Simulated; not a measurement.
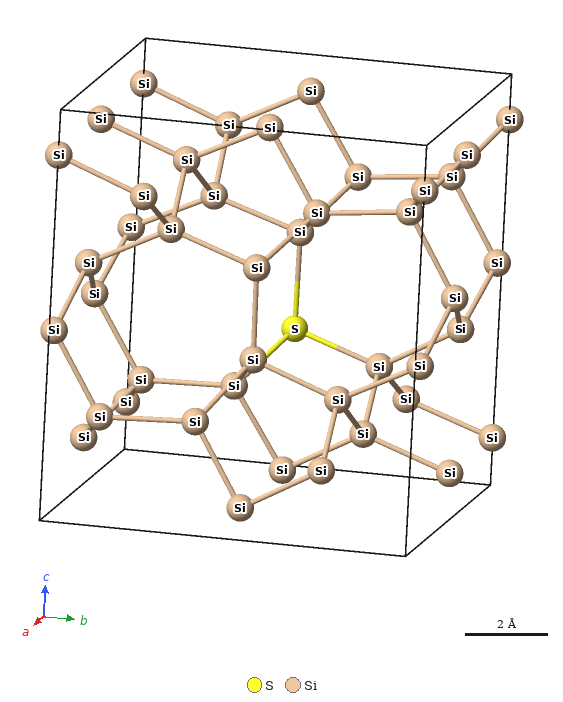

The structure as given in the input (ball-and-stick view of the cell of the calculation, seen slightly off an axis). An atom can appear more than once, as a periodic image. Near neighbours in the periodic cell (some may lie outside the picture): S has 4 Si at 2.31 to 2.53 Å; Si has 4 Si at 2.31 to 2.41 Å; Si has 1 S at 2.31 to 2.53 Å and 3 Si at 2.31 to 2.40 Å.

Run report: Si₃₁S, single-point calculation (part 1 of 2)

System: Si₃₁S (defect cell, 32 atoms in the cell).
Method: DFT PBE, scalar-relativistic, plane waves, PAW, spin-polarised.

The structure derives from a Materials Project entry.

**Input**
```yaml
crystal:
  lattice:
    - [-1.0e-06, -7.691861, 0.0]
    - [6.1674, 1.922965, 6.288814]
    - [-7.661131, 1.922965, 6.288814]
  atoms:
    - { symbol: S, position: [0.2055739685, 0.4915957546, 0.3718331021], spin: 0.2 }
    - { symbol: Si, position: [0.4692467506, 0.9941008441, 0.8838663479] }
    - { symbol: Si, position: [0.719241459, 0.4966965738, 0.3864049284] }
    - { symbol: Si, position: [0.971501928, 0.9950096306, 0.8839921843] }
    - { symbol: Si, position: [0.0329261293, 0.0059428831, 0.1212479044] }
    - { symbol: Si, position: [0.292308814, 0.5125818412, 0.6229325968], spin: 0.2 }
    - { symbol: Si, position: [0.5316522312, 0.0049176729, 0.1213062178] }
    - { symbol: Si, position: [0.7878855279, 0.5082007105, 0.6223992097] }
    - { symbol: Si, position: [0.1649438425, 0.8879691488, 0.7695210944] }
    - { symbol: Si, position: [0.667306224, 0.8898659006, 0.7710200242] }
    - { symbol: Si, position: [0.4265250078, 0.3836865343, 0.2615593134], spin: 0.2 }
    - { symbol: Si, position: [0.8951450519, 0.3864305403, 0.2565495198], spin: 0.2 }
    - { symbol: Si, position: [0.092631137, 0.6179559491, 0.7322508375] }
    - { symbol: Si, position: [0.5918677923, 0.620918889, 0.7312199867] }
    - { symbol: Si, position: [0.3370907363, 0.1104326805, 0.2372383061] }
    - { symbol: Si, position: [0.8369156378, 0.1132158075, 0.234432258] }
    - { symbol: Si, position: [0.0165738639, 0.2418887037, 0.8126713123] }
    - { symbol: Si, position: [0.513690488, 0.2418974372, 0.8145055878] }
    - { symbol: Si, position: [0.2571501819, 0.7383492306, 0.3100614085], spin: 0.2 }
    - { symbol: Si, position: [0.7627243901, 0.7419239801, 0.3175781896] }
    - { symbol: Si, position: [0.2385866507, 0.2610172071, 0.6808350644] }
    - { symbol: Si, position: [0.7369064889, 0.2590026303, 0.6859282226] }
    - { symbol: Si, position: [0.4853085124, 0.7542452182, 0.186982717] }
    - { symbol: Si, position: [0.9785009074, 0.7544512432, 0.1835916408] }
    - { symbol: Si, position: [0.1461029253, 0.0194687524, 0.5673815732] }
    - { symbol: Si, position: [0.6475888251, 0.0195941478, 0.5683177924] }
    - { symbol: Si, position: [0.3958847982, 0.5199593503, 0.0634069614] }
    - { symbol: Si, position: [0.8924624324, 0.5204353335, 0.0578956035] }
    - { symbol: Si, position: [0.1050911613, 0.4800944462, 0.9307564322] }
    - { symbol: Si, position: [0.5983727822, 0.4824533466, 0.9288405631] }
    - { symbol: Si, position: [0.3536853921, 0.9751088371, 0.4379756814] }
    - { symbol: Si, position: [0.8539199679, 0.9809478653, 0.4357006392] }
magnetization:
  spin_polarized: true
basis:
  ecutwfc: 420
  fft_grid_basis: typed
kpoints:
  mp_grid: { grid: [2, 2, 1] }
hamiltonian:
  xc: pbe
  pseudopotentials: { kind: paw }
scf:
  occupations: { method: gaussian, width: 0.05 }
output:
  forces: true
  stress: false
  eigenvalues: true
  bader: true
  write_density: true
  volumetric_format: npy
  populations: true
```

Launch command:
```bash
dft run input.yaml --threads 4 --pin off --max-ram 10240MiB --backend cpu --events-out ev --progress --plain --runs-dir out
```

**Log**
```
Engine: dft, x86_64-unknown-linux-gnu
Pseudopotentials: kind: paw
Pseudopotential: S, paw, valence charge 6, recommended cutoff 420 eV (normal), S.paw
Pseudopotential: Si, paw, valence charge 4, recommended cutoff 420 eV (normal), Si.paw
Functional definition: PBE
  parameter kappa = 0.804
  parameter beta = 0.06672455060314922
  exchange = pbe_x(kappa = kappa, mu = beta*pi^2/3)
  correlation = pbe_c(beta = beta)
Crystal: 32 atoms, lattice volume = 668.923 Å³
Basis set: ecut = 420 eV, 13067 PW (Γ), exchange–correlation on 108×128×144 points (8 copies of the dense FFT grid, shifted against one another)
Bands: 98, of which v1, the nominal top of the filled ones, is band 65 counted from 1 (64 counted from 0)
Symmetry: 1 space group operations
Space group: P1 (ITA 1), of the structure as read, at distance tolerance 8.7e-5 Å
Magnetic group: BNS 1.1 (UNI 1), of the structure as read, at distance tolerance 8.7e-5 Å
k-points: 4
Non-local potential: S, projectors of the file, l = 0: 2, l = 1: 2, l = 2: 2
Non-local potential: Si, projectors of the file, l = 0: 2, l = 1: 2, l = 2: 2
PAW form: soft (Blöchl's): semilocal exchange-correlation on the pseudo side does not see the compensation charge
PAW one-centre angular grid: S, 110 points (default); XC on 64 Gauss nodes
PAW one-centre angular grid: Si, 110 points (default); XC on 64 Gauss nodes
Initial density: superposition of atomic densities (chi_scale 0.1, normalization cell, long waves kept (reshape's long-wave potential 0.23 eV rms))
Starting moments: Σ|m| = 1 μB on 5 of 32 sites
Initial wavefunctions: pseudopotential atomic-orbital guess
Functional: x = pbe(κ = 0.804, μ = 0.2195149727645171), c = pbe(β = 0.06672455060314922)
SCF iter   1: F=—  HF=-20615.113746 eV  |F-HF|=—  |Δ(HF+E_count)|=         —  Δρ=2.45e-2 (↑2.45e-2 ↓2.38e-2)  dr2=3.23e1  dr2_m=2.06e-2  M=0.027 μB ∫|m|=0.227 μB  β_m=0.30  ethr=3.10e-3  ⟨swp⟩=6.9  Hψ=3962  notcnv=0  defer=40
preconditioner: auto → Resta (q_TF=auto, 2.076 Å⁻¹)  ε∞=5.1  [insulator: Δε(μ)=0.112 eV  Ē_g=8.038 eV  σ=0.050 eV  W_gap=0.89  n_scr=106 (ndim 8)  ℏωp=16.4 eV  f_vac=0.000  D(μ)=1.65/eV (n_scr^D=2)  ε∞_Penn≈5.1]
spin=Collinear: Resta preconditioning applied to the charge; magnetization (m = ρ↑ − ρ↓) channel mixes plain (no charge-response kernel on spin).
SCF iter   2: F=—  HF=-20611.004563 eV  |F-HF|=—  |Δ(HF+E_count)|=    4.11e0  Δρ=1.72e-2 (↑1.72e-2 ↓1.70e-2)  dr2=1.22e1  dr2_m=1.04e-2  M=0.133 μB ∫|m|=0.201 μB  β_m=0.30  ethr=3.10e-3  ⟨swp⟩=3.1  Hψ=1277  notcnv=0  defer=202
preconditioner: auto → Kerker (q_TF=auto, 2.076 Å⁻¹)  [metal: Δε(μ)=0.035 eV  Ē_g=8.013 eV  σ=0.050 eV  W_gap=0.35  n_scr=106 (ndim 8)  ℏωp=16.4 eV  f_vac=0.000  D(μ)=10.58/eV (n_scr^D=52)]
spin=Collinear: Kerker preconditioning applied to the charge; magnetization (m = ρ↑ − ρ↓) channel mixes plain (no charge-response kernel on spin).
SCF iter   3: F=—  HF=-20608.713103 eV  |F-HF|=—  |Δ(HF+E_count)|=    2.29e0  Δρ=7.39e-3 (↑6.70e-3 ↓7.39e-3)  dr2=2.27e0  dr2_m=5.88e-3  M=0.012 μB ∫|m|=0.149 μB  β_m=0.30  ethr=3.10e-3  ⟨swp⟩=4.2  Hψ=2020  notcnv=0  defer=212
SCF iter   4: F=—  HF=-20608.348402 eV  |F-HF|=—  |Δ(HF+E_count)|=   3.65e-1  Δρ=2.87e-3 (↑2.52e-3 ↓2.87e-3)  dr2=4.15e-1  dr2_m=3.01e-3  M=0.053 μB ∫|m|=0.122 μB  β_m=0.30  ethr=1.75e-3  ⟨swp⟩=3.0  Hψ=1147  notcnv=0  defer=212
SCF iter   5: F=—  HF=-20608.315454 eV  |F-HF|=—  |Δ(HF+E_count)|=   3.29e-2  Δρ=1.45e-3 (↑1.45e-3 ↓1.42e-3)  dr2=9.36e-2  dr2_m=1.64e-3  M=0.056 μB ∫|m|=0.108 μB  β_m=0.30  ethr=3.19e-4  ⟨swp⟩=3.6  Hψ=1077  notcnv=0  defer=207
SCF iter   6: F=—  HF=-20608.335391 eV  |F-HF|=—  |Δ(HF+E_count)|=   1.99e-2  Δρ=7.40e-4 (↑6.55e-4 ↓7.40e-4)  dr2=1.68e-2  dr2_m=9.15e-4  M=0.053 μB ∫|m|=0.093 μB  β_m=0.30  ethr=7.20e-5  ⟨swp⟩=2.0  Hψ=1149  notcnv=0  defer=208
SCF iter   7: F=—  HF=-20608.340845 eV  |F-HF|=—  |Δ(HF+E_count)|=   5.45e-3  Δρ=4.99e-4 (↑4.99e-4 ↓4.27e-4)  dr2=8.70e-3  dr2_m=5.20e-4  M=0.051 μB ∫|m|=0.082 μB  β_m=0.30  ethr=1.29e-5  ⟨swp⟩=1.9  Hψ=859  notcnv=0  defer=208
Mixer restart at iter 7: flushing history
spin-set hold released at iteration 7 (site moments contracting): the magnetisation degrees of freedom join the quasi-Newton model from the next iteration; the mixer history was flushed
SCF iter   8: F=—  HF=-20608.341545 eV  |F-HF|=—  |Δ(HF+E_count)|=   7.00e-4  Δρ=3.80e-4 (↑3.80e-4 ↓3.23e-4)  dr2=5.46e-3  dr2_m=2.93e-4  M=0.047 μB ∫|m|=0.073 μB  β_m=0.65  ethr=6.69e-6  ⟨swp⟩=1.0  Hψ=616  notcnv=0  defer=208
SCF iter   9: F=—  HF=-20608.344066 eV  |F-HF|=—  |Δ(HF+E_count)|=   2.52e-3  Δρ=8.91e-5 (↑7.75e-5 ↓8.91e-5)  dr2=6.63e-4  dr2_m=3.61e-6  M=0.031 μB ∫|m|=0.040 μB  β_m=0.82  ethr=4.20e-6  ⟨swp⟩=2.1  Hψ=995  notcnv=0  defer=208
SCF iter  10: F=—  HF=-20608.344489 eV  |F-HF|=—  |Δ(HF+E_count)|=   4.23e-4  Δρ=3.27e-5 (↑3.20e-5 ↓3.27e-5)  dr2=1.15e-4  dr2_m=6.68e-7  M=0.024 μB ∫|m|=0.029 μB  β_m=0.91  ethr=5.10e-7  ⟨swp⟩=2.0  Hψ=889  notcnv=0  defer=208
SCF iter  11: F=—  HF=-20608.344555 eV  |F-HF|=—  |Δ(HF+E_count)|=   6.63e-5  Δρ=9.86e-6 (↑9.86e-6 ↓9.60e-6)  dr2=3.43e-6  dr2_m=3.80e-7  M=0.016 μB ∫|m|=0.020 μB  β_m=0.96  ethr=8.86e-8  ⟨swp⟩=2.0  Hψ=1088  notcnv=0  defer=208
SCF iter  12: F=—  HF=-20608.344467 eV  |F-HF|=—  |Δ(HF+E_count)|=   8.84e-5  Δρ=5.03e-6 (↑5.03e-6 ↓4.97e-6)  dr2=4.52e-7  dr2_m=1.28e-7  M=0.013 μB ∫|m|=0.015 μB  β_m=0.98  ethr=2.64e-9  ⟨swp⟩=2.1  Hψ=1251  notcnv=0  defer=209
SCF iter  13: F=—  HF=-20608.344468 eV  |F-HF|=—  |Δ(HF+E_count)|=   1.32e-6  Δρ=3.48e-6 (↑3.42e-6 ↓3.48e-6)  dr2=8.40e-8  dr2_m=6.91e-8  M=0.010 μB ∫|m|=0.012 μB  β_m=0.99  ethr=7.69e-11  ⟨swp⟩=17.1  Hψ=5730  notcnv=0
SCF iter  14: F=—  HF=-20608.344469 eV  |F-HF|=—  |Δ(HF+E_count)|=   9.94e-7  Δρ=2.03e-6 (↑2.03e-6 ↓1.96e-6)  dr2=5.28e-9  dr2_m=2.36e-8  M=0.006 μB ∫|m|=0.007 μB  β_m=0.99  ethr=6.46e-11  ⟨swp⟩=5.1  Hψ=2468  notcnv=0
SCF iter  15: F=—  HF=-20608.344469 eV  |F-HF|=—  |Δ(HF+E_count)|=   3.14e-7  Δρ=1.26e-6 (↑1.26e-6 ↓1.25e-6)  dr2=3.53e-9  dr2_m=9.39e-9  M=0.004 μB ∫|m|=0.004 μB  β_m=1.00  ethr=4.06e-12  ⟨swp⟩=5.0  Hψ=2889  notcnv=0
SCF iter  16: F=—  HF=-20608.344470 eV  |F-HF|=—  |Δ(HF+E_count)|=   1.81e-7  Δρ=4.67e-7 (↑4.58e-7 ↓4.67e-7)  dr2=2.33e-9  dr2_m=1.20e-9  M=0.001 μB ∫|m|=0.002 μB  β_m=1.00  ethr=2.72e-12  ⟨swp⟩=5.1  Hψ=2932  notcnv=0
SCF iter  17: F=-20608.344470 eV  HF=-20608.344470 eV  |F-HF|=1.71e-10  |Δ(HF+E_count)|=   2.51e-8  Δρ=1.04e-7 (↑9.52e-8 ↓1.04e-7)  dr2=4.33e-10  dr2_m=3.27e-11  M=0.000 μB ∫|m|=0.000 μB  ethr=1.79e-12  ⟨swp⟩=4.2  Hψ=2204  notcnv=0
SCF 1 converged in 17 iterations: F = -20608.344470 eV  dr2 = 4.33e-10
  greatest PAW one-centre occupation: 0.869 electrons in one spin orbital (limit 2), on the S atom at site 0 (counted from 0), in its partial waves of l = 0
```

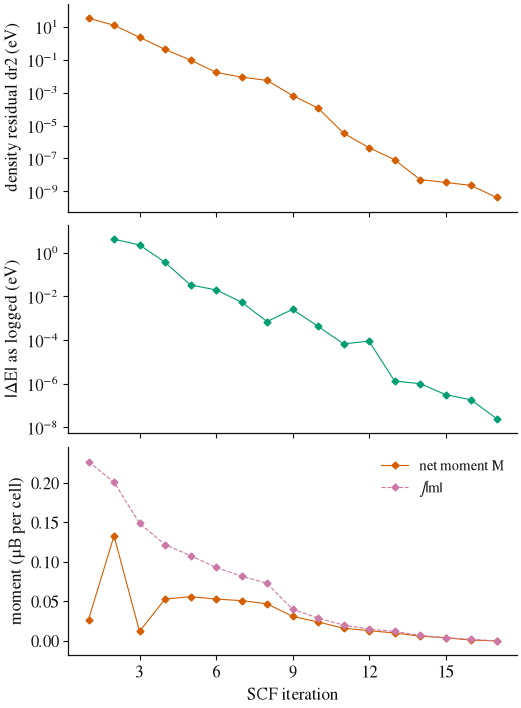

Convergence of the self-consistent field: density residual dr2, size of the energy change and magnetic moment against the SCF iteration. The residual falls at every step. The net moment starts and ends at 0.0 μB per cell, and ∫|m| falls to zero.

```
WARN: the starting moments were not kept: the SCF closed with an absolute magnetisation of 2.0e-4 μB, where they sum to 1 μB in size (5 sites). That is at most 0.1 of that sum. Measured as dr2_m measures the in/out step, that magnetisation stands 5.5e-10 eV from none, at or under the dr2_threshold of 1.0e-7 eV: it is no larger than a step whose dr2_m would equal this threshold. The system may hold no moment; this SCF shows only that its start led to no more than that. To try another start: raise the starting moments (crystal.atoms[].spin, magnetization.per_species, magnetization.initial_magnetization, or on a non-collinear deck that types none of these the spinor_matrix: blocks that start its atoms; where the total moment is fixed, keep their sum and leave initial_magnetization as it is; typed ones take the place of any that the run laid by itself, positive ones on a crystal's lanthanoids without a Hubbard term where scf.initial_density.shell_occupations: [] is typed) or, if the notice of its spin-set hold's release reads "site moments contracting" or "site moments show no strong build", lengthen the hold (scf.mixing.spin_hold: { on: { confirm: 4 } }). Each may lead to a state that holds a moment. A second SCF, from the converged charge density, with the starting moments and any scf.initial_density.shell_occupations laid on it anew, would have followed, and was not run: the deck does not ask for one (magnetization.retry_lost_moments is false, the default). To let it run, set magnetization.retry_lost_moments: true and run the deck again, where that key's refused combinations let it; where memory then withholds it, that run's warning says so.
SCF converged after 17 iterations
Magnetization: 0.0002 μB (65.0001 up, 64.9999 down)
Absolute magnetization: 0.0002 μB (∫|ρ↑−ρ↓|, with the PAW one-centre terms)
Spin contamination: 0.0000 ħ² per cell (⟨S²⟩ above its minimum at these occupations)
Per-site moments (μB) at R_I (Å): [(2.9877034474882727e-6, 0.9528020753528457), (1.0285358615580348e-6, 0.9675168878998618), (7.791762472870625e-7, 0.9577716352968341), (1.0664823606938937e-6, 0.9673477157546098), (5.811815904836559e-8, 0.9673477157546098), (3.6708438694570262e-6, 0.962549771055117), (3.4107521059422206e-8, 0.9681187306661226), (2.3704420095401042e-6, 0.962336682081436), (1.4789505776048426e-6, 0.979569081376792), (1.2745274786981646e-6, 0.9764097901217998), (1.9113527460898926e-6, 0.9694889142336837), (3.075963924378169e-7, 0.982479598864003), (1.7986141278034674e-6, 0.9785596385085649), (1.2811228295573604e-6, 0.962549771055117), (9.283459515696074e-7, 0.9806538934200417), (4.813856823257393e-7, 0.982547213678508), (4.437833112884905e-6, 0.9531441214961538), (4.146888809712599e-6, 0.9542356224221059), (5.040544543126621e-7, 0.9528020753528457), (7.194600315552233e-8, 0.9538017258660391), (3.2504847197172376e-6, 0.9559094028411582), (3.1884077307655367e-6, 0.9560960644492505), (8.382474751569687e-7, 0.9508166579392493), (4.826106279936704e-7, 0.9540219809632746), (1.3096628622140326e-6, 0.9559094028411582), (1.0949344577884041e-6, 0.9560960644492505), (1.5561993275327374e-6, 0.9508166579392493), (1.912781214170327e-6, 0.9540219809632746), (1.5261603759212026e-6, 0.9531441214961538), (1.3225808024675885e-6, 0.9542356224221059), (1.1319373702523054e-6, 0.9618327649055607), (1.7287955632467747e-7, 0.9557942607028835)]
Free energy (F): -20608.344470 eV
Harris-Foulkes:  -20608.344470 eV  (|F-HF|=1.71e-10)
Internal energy: -20608.333232 eV  (E = F + TS)
E sigma→0 (E₀):  -20608.338851 eV
Entropy (-TS):   -0.011238 eV (-0.351 meV/atom)
Fermi energy:    6.438963 eV
```

Cost: a run of the calculation behind this (32 atoms in its input) took 82 s (wall time) on 4 threads of AMD EPYC 9R45 (Zen 5), with a peak memory of 1.9 GiB. The host was shared, and the program was a development build.
